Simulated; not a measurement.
# LiVO2: parallel and opposed starts

Does LiVO2 prefer parallel or opposed moments?

Calculated with an electronic-structure code; LDA; plane-wave spin-polarised DFT, collinear, default PAW files, self-consistent single point.

## Step 1: Starting point

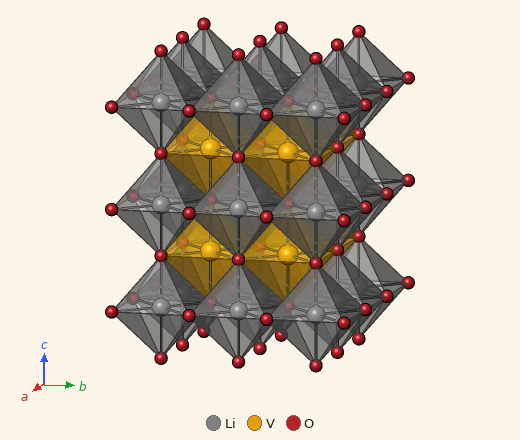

The starting structure, seen slightly off an axis (lithium grey, vanadium orange, oxygen red). 2×2×2 cells are drawn. Some periodic images of atoms are drawn too.

## Step 2: Start 1: ferro +

The first start has every moment pointing the same way.

File input.yaml:

```yaml
crystal:
  lattice:
    - [3.029525, 0.0, 0.0]
    - [0.0, 3.029525, 0.0]
    - [0.0, 0.0, 3.917998]
  atoms:
    - { symbol: Li, position: [0.0, 0.0, 0.0] }
    - { symbol: V, position: [0.5, 0.5, 0.5], spin: 2.0 }
    - { symbol: O, position: [0.0, 0.0, 0.5] }
    - { symbol: O, position: [0.5, 0.5, 0.0] }
magnetization:
  spin_polarized: true
kpoints:
  mp_grid: { grid: [10, 10, 8] }
hamiltonian:
  xc: lda
scf:
  occupations: { method: fermi_dirac, width: 0.02 }
  lower_state_search: "off"
checkpoint:
  write: ground.run
  compress: false
  write_wavefunctions: false
  write_every: 100000
```

Launch:

```console
dft run input.yaml --threads 2 --pin off --max-ram 5120MiB --backend cpu --events-out ev --progress --plain --runs-dir out
```

Numbers of over 12 decimals in the logs are rounded to 6 here.

What it wrote:

```text
Engine: dft, aarch64-unknown-linux-gnu
Pseudopotentials: kind: paw
Pseudopotential: Li, paw, valence charge 3, recommended cutoff 420 eV (normal), Li.paw
Pseudopotential: V, paw, valence charge 13, recommended cutoff 420 eV (normal), V.paw
Pseudopotential: O, paw, valence charge 6, recommended cutoff 420 eV (normal), O.paw
Functional definition: SPW92
  exchange = slater_x
  correlation = pw_c
Crystal: 4 atoms, lattice volume = 35.959 Å³
Basis set: ecut = 420 eV, 717 PW (Γ)
Bands: 19, of which v1, the nominal top of the filled ones, is band 14 counted from 1 (13 counted from 0)
Symmetry: 16 space group operations
Space group: P4/mmm (ITA 123), of the structure as read, at distance tolerance 3.3e-5 Å
Magnetic group: BNS 123.339 (UNI 999), of the structure as read, at distance tolerance 3.3e-5 Å
k-points: 105 of 800
Non-local potential: Li, projectors of the file, l = 0: 3, l = 1: 2, l = 2: 1
Non-local potential: V, projectors of the file, l = 0: 3, l = 1: 2, l = 2: 3, l = 3: 1
Non-local potential: O, projectors of the file, l = 0: 2, l = 1: 2, l = 2: 1
PAW form: soft (Blöchl's): semilocal exchange-correlation on the pseudo side does not see the compensation charge
PAW frozen core: V, regenerated for the run's functional, and the local potential with it (the file was generated under x = pbe(κ = 0.804, μ = 0.219515), c = pbe(β = 0.066725))
PAW frozen core: O, regenerated for the run's functional, and the local potential with it (the file was generated under x = pbe(κ = 0.804, μ = 0.219515), c = pbe(β = 0.066725))
PAW one-centre angular grid: Li, 110 points (default); XC on 64 Gauss nodes
PAW one-centre angular grid: V, 590 points (default); XC on 64 Gauss nodes
PAW one-centre angular grid: O, 110 points (default); XC on 64 Gauss nodes
Initial density: superposition of atomic densities (chi_scale 0.1, normalization cell, long waves kept (reshape's long-wave potential 0.01 eV rms))
Starting moments: Σ|m| = 2 μB on 1 of 4 sites
Initial wavefunctions: pseudopotential atomic-orbital guess
Functional: x = slater, c = lda
SCF iter   1: F=—  HF=-4177.009101 eV  |F-HF|=—  |Δ(HF+E_count)|=         —  Δρ=7.69e-2 (↑7.29e-2 ↓7.69e-2)  dr2=7.36e0  dr2_m=1.41e-1  M=1.678 μB ∫|m|=1.925 μB  β_m=0.30  ethr=3.10e-3  ⟨swp⟩=3.9  Hψ=15543  notcnv=0
preconditioner: auto → none  [metal: Δε(μ)=0.002 eV  Ē_g=9.451 eV  σ=0.020 eV  W_gap=0.02  n_scr=6 (ndim 8)  ℏωp=26.3 eV  f_vac=0.000  D(μ)=2.96/eV (n_scr^D=36)  sad-step TF]
SCF iter   2: F=—  HF=-4176.162566 eV  |F-HF|=—  |Δ(HF+E_count)|=   8.47e-1  Δρ=3.00e-2 (↑2.78e-2 ↓3.00e-2)  dr2=2.37e-1  dr2_m=1.91e-1  M=1.553 μB ∫|m|=1.657 μB  β_m=0.30  ethr=3.10e-3  ⟨swp⟩=2.0  Hψ=9072  notcnv=0  defer=116
SCF iter   3: F=—  HF=-4176.194811 eV  |F-HF|=—  |Δ(HF+E_count)|=   3.22e-2  Δρ=2.26e-2 (↑2.26e-2 ↓2.26e-2)  dr2=7.15e-2  dr2_m=1.32e-1  M=1.494 μB ∫|m|=1.598 μB  β_m=0.30  ethr=8.47e-4  ⟨swp⟩=2.1  Hψ=6252  notcnv=0  defer=106
SCF iter   4: F=—  HF=-4176.241888 eV  |F-HF|=—  |Δ(HF+E_count)|=   4.71e-2  Δρ=1.85e-2 (↑1.85e-2 ↓1.65e-2)  dr2=1.50e-2  dr2_m=9.26e-2  M=1.448 μB ∫|m|=1.540 μB  β_m=0.30  ethr=2.55e-4  ⟨swp⟩=2.3  Hψ=6671  notcnv=0  defer=105
SCF iter   5: F=—  HF=-4176.264318 eV  |F-HF|=—  |Δ(HF+E_count)|=   2.24e-2  Δρ=1.39e-2 (↑1.39e-2 ↓1.20e-2)  dr2=3.29e-3  dr2_m=5.35e-2  M=1.435 μB ∫|m|=1.522 μB  β_m=0.30  ethr=5.35e-5  ⟨swp⟩=2.5  Hψ=6894  notcnv=0  defer=104
SCF iter   6: F=—  HF=-4176.275860 eV  |F-HF|=—  |Δ(HF+E_count)|=   1.15e-2  Δρ=9.95e-3 (↑9.95e-3 ↓9.07e-3)  dr2=5.17e-4  dr2_m=2.97e-2  M=1.429 μB ∫|m|=1.511 μB  β_m=0.30  ethr=1.17e-5  ⟨swp⟩=2.0  Hψ=7963  notcnv=0  defer=103
SCF iter   7: F=—  HF=-4176.280018 eV  |F-HF|=—  |Δ(HF+E_count)|=   4.16e-3  Δρ=7.47e-3 (↑7.47e-3 ↓6.83e-3)  dr2=2.27e-4  dr2_m=1.68e-2  M=1.426 μB ∫|m|=1.503 μB  β_m=0.30  ethr=1.85e-6  ⟨swp⟩=2.1  Hψ=6991  notcnv=0  defer=103
Mixer restart at iter 7: flushing history
spin-set hold released at iteration 7 (site moments contracting): the magnetisation degrees of freedom join the quasi-Newton model from the next iteration; the mixer history was flushed
SCF iter   8: F=—  HF=-4176.282290 eV  |F-HF|=—  |Δ(HF+E_count)|=   2.27e-3  Δρ=5.40e-3 (↑5.40e-3 ↓5.24e-3)  dr2=5.22e-5  dr2_m=9.31e-3  M=1.424 μB ∫|m|=1.498 μB  β_m=0.65  ethr=8.10e-7  ⟨swp⟩=2.0  Hψ=7326  notcnv=0  defer=103
SCF iter   9: F=—  HF=-4176.287165 eV  |F-HF|=—  |Δ(HF+E_count)|=   4.87e-3  Δρ=3.61e-3 (↑3.61e-3 ↓1.85e-3)  dr2=1.12e-2  dr2_m=3.53e-4  M=1.412 μB ∫|m|=1.471 μB  β_m=0.43  ethr=1.87e-7  ⟨swp⟩=3.0  Hψ=9086  notcnv=0  defer=102
SCF iter  10: F=—  HF=-4176.285236 eV  |F-HF|=—  |Δ(HF+E_count)|=   1.93e-3  Δρ=4.50e-4 (↑4.10e-4 ↓4.50e-4)  dr2=1.61e-5  dr2_m=5.31e-5  M=1.414 μB ∫|m|=1.477 μB  β_m=0.71  ethr=1.87e-7  ⟨swp⟩=2.8  Hψ=9213  notcnv=0  defer=102
SCF iter  11: F=—  HF=-4176.285266 eV  |F-HF|=—  |Δ(HF+E_count)|=   2.98e-5  Δρ=2.08e-4 (↑1.67e-4 ↓2.08e-4)  dr2=5.06e-6  dr2_m=1.00e-5  M=1.413 μB ∫|m|=1.474 μB  β_m=0.86  ethr=5.75e-8  ⟨swp⟩=2.2  Hψ=6146  notcnv=0  defer=102
SCF iter  12: F=—  HF=-4176.285284 eV  |F-HF|=—  |Δ(HF+E_count)|=   1.74e-5  Δρ=2.13e-4 (↑2.13e-4 ↓1.81e-4)  dr2=4.98e-5  dr2_m=7.40e-7  M=1.411 μB ∫|m|=1.472 μB  β_m=0.61  ethr=1.81e-8  ⟨swp⟩=2.2  Hψ=6629  notcnv=0  defer=102  recentre
SCF iter  13: F=—  HF=-4176.285273 eV  |F-HF|=—  |Δ(HF+E_count)|=   1.02e-5  Δρ=4.83e-5 (↑3.51e-5 ↓4.83e-5)  dr2=1.29e-6  dr2_m=2.64e-7  M=1.411 μB ∫|m|=1.472 μB  β_m=0.59  ethr=1.81e-8  ⟨swp⟩=2.3  Hψ=6288  notcnv=0  defer=102
iter 14 did not close the SCF: its close was put off for a magnetic moment that had not settled (scf_convergence_deferred on its scf_iter line)
SCF iter  14: F=-4176.285273 eV  HF=-4176.285273 eV  |F-HF|=2.76e-8  |Δ(HF+E_count)|=   8.67e-8  Δρ=1.28e-5 (↑1.28e-5 ↓9.40e-6)  dr2=3.82e-9  dr2_m=3.80e-8  M=1.411 μB ∫|m|=1.472 μB  β_m=0.79  ethr=3.57e-10  ⟨swp⟩=1.1  Hψ=10217  notcnv=0
SCF iter  15: F=-4176.285273 eV  HF=-4176.285273 eV  |F-HF|=1.39e-9  |Δ(HF+E_count)|=   4.16e-8  Δρ=2.97e-6 (↑2.97e-6 ↓1.57e-6)  dr2=2.32e-9  dr2_m=1.07e-9  M=1.411 μB ∫|m|=1.471 μB  ethr=1.37e-11  ⟨swp⟩=1.0  Hψ=11719  notcnv=0
SCF 1 converged in 15 iterations: F = -4176.285273 eV  dr2 = 2.32e-9
  greatest PAW one-centre occupation: 1.000 electrons in one spin orbital (limit 2), on the Li atom at site 0 (counted from 0), in its partial waves of l = 0
SCF converged after 15 iterations
Magnetization: 1.4110 μB (14.7055 up, 13.2945 down)
Absolute magnetization: 1.4716 μB (∫|ρ↑−ρ↓|, with the PAW one-centre terms)
Spin contamination: 0.0096 ħ² per cell (⟨S²⟩ above its minimum at these occupations)
Per-site moments (μB) at R_I (Å): [(0.000242665, 0.8080870875), (1.060052, 0.8080870875), (0.036053, 0.8080870875), (-0.026902, 0.8080870875)]
Free energy (F): -4176.285273 eV
Harris-Foulkes:  -4176.285273 eV  (|F-HF|=1.39e-9)
Internal energy: -4176.281865 eV  (E = F + TS)
E sigma→0 (E₀):  -4176.283569 eV
Entropy (-TS):   -0.003409 eV (-0.852 meV/atom)
Fermi energy:    10.873352 eV
--- Per-component energies (eV) ---
  E_band       = -286.205971
  E_kinetic    = 702.700220
  E_local      = -1821.844445  (includes V_loc(G=0)·N_el)
  E_nonlocal   = 25.490204
  E_hartree    = 726.616620
  E_xc         = -284.192647
  E_vxc        = -364.214467  (∫ρ·V_xc dr)
  E_paw        = -1373.268803  (= ΣΔE_a)
  E_vpaw       = -281.578046  (= ΣTr[D̂ρ^β])
  E_aug_tail   = 0.005161  (compensation charges beyond the density's cutoff)
  E_ewald      = -2152.328167
  E_core_change = 0.539993  (= ΣΔE_core)
  E_smearing   = -0.003409  (= −TS)
  E_closure    = 0.000000  (closes the sum)
  Σ components = -4176.285273   (vs F -4176.285273, Δ=0.00e0)
```

Wall time 6.8 s (2 threads of Arm Neoverse V1, shared host); peak memory 0.37 GiB; 13 s of CPU time.

Site moment by atom:

```tsv
atom	site moment (μB)
Li1	0.00
V2	1.06
O3	0.04
O4	-0.03
```

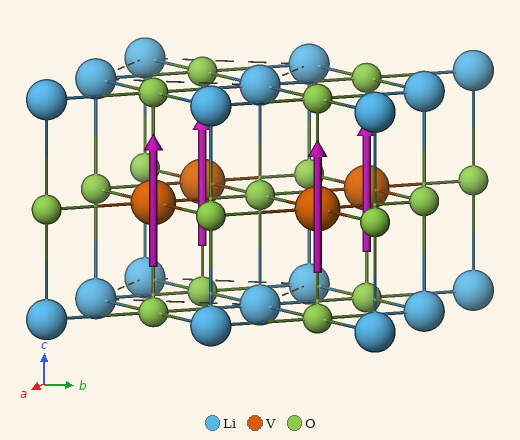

Site moment as arrows, the longest 1.06 μB. Up and down stand for the sign. Arrows give size and sign along the axis of quantisation, drawn up and down the page. 2×2×1 cells are drawn. Some periodic images of atoms are drawn too.

The run ends ferromagnetic, with moments up to 1.06 μB.

## Step 3: Order 2, typed as antiferro q=(1/2,1/2,0) +−

Wavevectors q are in fractions of the reciprocal vectors of the first cell as typed.

Now an order with opposed moments, at the same cutoff and smearing.

The cell is doubled to 8 atoms to hold this order.

input.yaml, the sections that differ from step 2:

```yaml
crystal:
  lattice:
    - [6.05905, 0.0, 0.0]
    - [3.029525, 3.029525, 0.0]
    - [0.0, 0.0, 3.917998]
  atoms:
    - { symbol: Li, position: [0.0, 0.0, 0.0] }
    - { symbol: Li, position: [0.5, 0.0, 0.0] }
    - { symbol: V, position: [0.0, 0.5, 0.5], spin: 2.0 }
    - { symbol: V, position: [0.5, 0.5, 0.5], spin: -2.0 }
    - { symbol: O, position: [0.0, 0.0, 0.5] }
    - { symbol: O, position: [0.5, 0.0, 0.5] }
    - { symbol: O, position: [0.0, 0.5, 0.0] }
    - { symbol: O, position: [0.5, 0.5, 0.0] }
kpoints:
  mp_grid: { grid: [5, 10, 8] }
# magnetization, hamiltonian, scf, checkpoint: as in step 2
```

What it wrote:

```text
[...]
Crystal: 8 atoms, lattice volume = 71.919 Å³
Basis set: ecut = 420 eV, 1421 PW (Γ)
Bands: 38, of which v1, the nominal top of the filled ones, is band 28 counted from 1 (27 counted from 0)
Symmetry: 16 space group operations
[...]
k-points: 60 of 400
[...]
Starting moments: Σ|m| = 4 μB on 2 of 8 sites
Starting magnetic order: antiferromagnet; a translation exchanges its spin sublattices: spin-degenerate at every k-point
[...]
the translation (0.5, 0, 0) carries every atom to within crystal.symmetry.tolerance of an atom of its element with the starting moment reversed, but both spin channels are solved: the dense FFT box has an odd point count along it
SCF iter   1: F=—  HF=-8354.180953 eV  |F-HF|=—  |Δ(HF+E_count)|=         —  Δρ=7.23e-2 (↑7.23e-2 ↓7.23e-2)  dr2=1.35e1  dr2_m=3.06e-1  M=0.000 μB ∫|m|=3.867 μB  β_m=0.30  ethr=3.10e-3  ⟨swp⟩=5.3  Hψ=15297  notcnv=0  defer=18
[...]
spin=Collinear: Kerker preconditioning applied to the charge; magnetization (m = ρ↑ − ρ↓) channel mixes plain (no charge-response kernel on spin).
SCF iter   2: F=—  HF=-8352.600506 eV  |F-HF|=—  |Δ(HF+E_count)|=    1.58e0  Δρ=2.70e-2 (↑2.70e-2 ↓2.70e-2)  dr2=5.02e-1  dr2_m=2.81e-1  M=-0.000 μB ∫|m|=3.553 μB  β_m=0.30  ethr=3.10e-3  ⟨swp⟩=2.0  Hψ=9382  notcnv=0  defer=218
[...]
spin=Collinear: Resta preconditioning applied to the charge; magnetization (m = ρ↑ − ρ↓) channel mixes plain (no charge-response kernel on spin).
SCF iter   3: F=—  HF=-8352.688555 eV  |F-HF|=—  |Δ(HF+E_count)|=   8.80e-2  Δρ=1.96e-2 (↑1.96e-2 ↓1.96e-2)  dr2=2.38e-1  dr2_m=1.52e-1  M=0.000 μB ∫|m|=3.546 μB  β_m=0.30  ethr=8.96e-4  ⟨swp⟩=2.0  Hψ=6478  notcnv=0  defer=218
[...]
SCF iter  13: F=-8352.828862 eV  HF=-8352.828862 eV  |F-HF|=6.65e-8  |Δ(HF+E_count)|=   5.01e-8  Δρ=6.49e-6 (↑6.49e-6 ↓6.01e-6)  dr2=7.81e-8  dr2_m=5.95e-9  M=0.000 μB ∫|m|=3.515 μB  ethr=1.79e-10  ⟨swp⟩=1.0  Hψ=11151  notcnv=0
SCF 1 converged in 13 iterations: F = -8352.828862 eV  dr2 = 7.81e-8
[...]
SCF converged after 13 iterations
Magnetization: 0.0000 μB (28.0000 up, 28.0000 down)
Absolute magnetization: 3.5219 μB (∫|ρ↑−ρ↓|, with the PAW one-centre terms)
[...]
Per-site moments (μB) at R_I (Å): [(-5.248542069894567e-9, 0.8080870875), (-5.24854208912289e-9, 0.8080870875), (1.275783, 0.8080870875), (-1.275781, 0.8080870875), (7.432146644371812e-8, 0.8080870875), (7.432146648113511e-8, 0.8080870875), (-0.032055, 0.8080870875), (0.032055, 0.8080870875)]
Free energy (F): -8352.828862 eV
[...]
Internal energy: -8352.826538 eV  (E = F + TS)
E sigma→0 (E₀):  -8352.827700 eV
Entropy (-TS):   -0.002324 eV (-0.290 meV/atom)
Fermi energy:    10.756642 eV
[...]
```

The job ended after 12 s (2 threads; peak memory 0.5 GiB; 24 s of CPU time).

Site moment by atom:

```tsv
atom	site moment (μB)
Li1	0.00
Li2	0.00
V3	1.28
V4	-1.28
O5	0.00
O6	0.00
O7	-0.03
O8	0.03
```

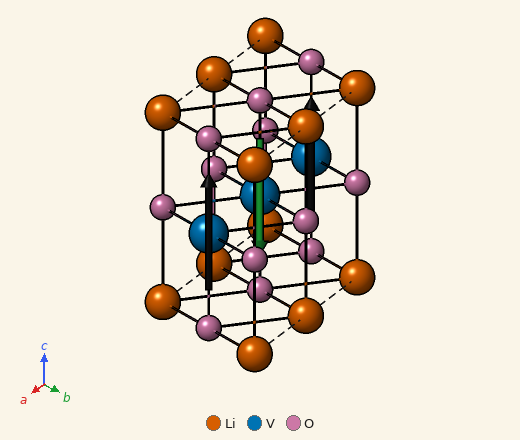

Site moment as arrows, the longest 1.28 μB. Up and down stand for the sign. Arrows give size and sign along the axis of quantisation, drawn up and down the page. The two directions have two colours. Some periodic images of atoms are drawn too.

The run ends antiferromagnetic, with moments up to 1.28 μB, 32.3 meV an atom below the first run in free energy.

## Step 4: Start 3: antiferro q=(0,0,1/2) +−

A self-consistent run from these starting moments shows which magnetic state they lead to.

This order needs a doubled cell of 8 atoms.

This run holds the same structure in another cell (a 6.059 → 3.030 Å, b 4.284 → 3.030 Å, c 3.918 → 7.836 Å, γ 45.0 → 90.0°).

input.yaml, the sections that differ from step 3:

```yaml
crystal:
  lattice:
    - [3.029525, 0.0, 0.0]
    - [0.0, 3.029525, 0.0]
    - [0.0, 0.0, 7.835996]
  atoms:
    - { symbol: Li, position: [0.0, 0.0, 0.0] }
    - { symbol: Li, position: [0.0, 0.0, 0.5] }
    - { symbol: V, position: [0.5, 0.5, 0.25], spin: 2.0 }
    - { symbol: V, position: [0.5, 0.5, 0.75], spin: -2.0 }
    - { symbol: O, position: [0.0, 0.0, 0.25] }
    - { symbol: O, position: [0.0, 0.0, 0.75] }
    - { symbol: O, position: [0.5, 0.5, 0.0] }
    - { symbol: O, position: [0.5, 0.5, 0.5] }
kpoints:
  mp_grid: { grid: [10, 10, 4] }
# magnetization, hamiltonian, scf, checkpoint: as in step 3
```

What it wrote:

```text
[...]
Crystal: 8 atoms, lattice volume = 71.919 Å³
Basis set: ecut = 420 eV, 1411 PW (Γ)
Bands: 38, of which v1, the nominal top of the filled ones, is band 28 counted from 1 (27 counted from 0)
Symmetry: 16 space group operations
[...]
k-points: 63 of 400
[...]
Starting moments: Σ|m| = 4 μB on 2 of 8 sites
[...]
Free energy (F): -8352.499182 eV
[...]
Internal energy: -8352.487915 eV  (E = F + TS)
E sigma→0 (E₀):  -8352.493548 eV
Entropy (-TS):   -0.011267 eV (-1.408 meV/atom)
Fermi energy:    10.845265 eV
[...]
[key lines of the parts left out:]
SCF converged after 17 iterations
Magnetization: 0.0000 μB (28.0000 up, 28.0000 down)
```

Run time: 9.1 s. Hardware: 2 threads; peak memory 0.48 GiB; 18 s of CPU time.

Site moment by atom:

```tsv
atom	site moment (μB)
Li1	0.000
Li2	0.000
V3	0.874
V4	-0.874
O5	0.004
O6	-0.004
O7	0.000
O8	0.000
```

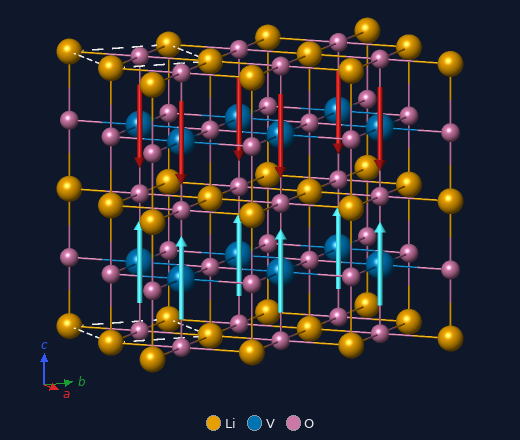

Site moment as arrows, the longest 0.874 μB. Up and down stand for the sign. Arrows give size and sign along the axis of quantisation, drawn up and down the page. The two directions have two colours. 2×3×1 cells are drawn. Some periodic images of atoms are drawn too.

The run ends antiferromagnetic, with moments up to 0.874 μB, 8.92 meV an atom above the first run in free energy.

## Step 5: Start 4: antiferro q=(1/2,1/2,1/2) +−

A self-consistent run from these starting moments shows which magnetic state they lead to.

This order needs a doubled cell of 8 atoms.

This run holds the same structure in another cell (a 3.030 → 6.059 Å, b 3.030 → 4.284 Å, c 7.836 → 4.953 Å, α 90.0 → 64.4°, β 90.0 → 52.3°, γ 90.0 → 45.0°).

input.yaml, the sections that differ from step 4:

```yaml
crystal:
  lattice:
    - [6.05905, 0.0, 0.0]
    - [3.029525, 3.029525, 0.0]
    - [3.029525, 0.0, 3.917998]
  atoms:
    - { symbol: Li, position: [0.0, 0.0, 0.0] }
    - { symbol: Li, position: [0.5, 0.0, 0.0] }
    - { symbol: V, position: [0.75, 0.5, 0.5], spin: 2.0 }
    - { symbol: V, position: [0.25, 0.5, 0.5], spin: -2.0 }
    - { symbol: O, position: [0.75, 0.0, 0.5] }
    - { symbol: O, position: [0.25, 0.0, 0.5] }
    - { symbol: O, position: [0.0, 0.5, 0.0] }
    - { symbol: O, position: [0.5, 0.5, 0.0] }
kpoints:
  mp_grid: { grid: [10, 10, 10] }
# magnetization, hamiltonian, scf, checkpoint: as in step 4
```

What it wrote:

```text
[...]
Crystal: 8 atoms, lattice volume = 71.919 Å³
Basis set: ecut = 420 eV, 1405 PW (Γ)
Bands: 38, of which v1, the nominal top of the filled ones, is band 28 counted from 1 (27 counted from 0)
Symmetry: 16 space group operations
[...]
k-points: 102 of 1000
[...]
Starting moments: Σ|m| = 4 μB on 2 of 8 sites
[...]
Free energy (F): -8352.671448 eV
[...]
Internal energy: -8352.661946 eV  (E = F + TS)
E sigma→0 (E₀):  -8352.666697 eV
Entropy (-TS):   -0.009502 eV (-1.188 meV/atom)
Fermi energy:    10.733033 eV
[...]
[key lines of the parts left out:]
SCF converged after 19 iterations
Magnetization: -0.0000 μB (28.0000 up, 28.0000 down)
```

It took 31 s on 2 threads; peak memory 0.63 GiB; 60 s of CPU time.

The run ends antiferromagnetic, with moments up to 1.03 μB, 12.6 meV an atom below the first run in free energy.

(Continued in part 2 of 2.)

[Logs and program files are shortened in this print: banners, set-up blocks, solver, clock and traceback lines can be left out without a mark of their own.]

[Logs are printed without paths, hosts, clocks, repeated set-up lines and the standing remarks that a program may print on its own settings, such as how far it seeks lower states.]

[Hosts, paths, dates, database ids (printed as entryN), source tags and the programs' standing remarks are cut or masked in the printed files.]

[Where a cell is said to come from a database of computed structures, the database is the Materials Project.]
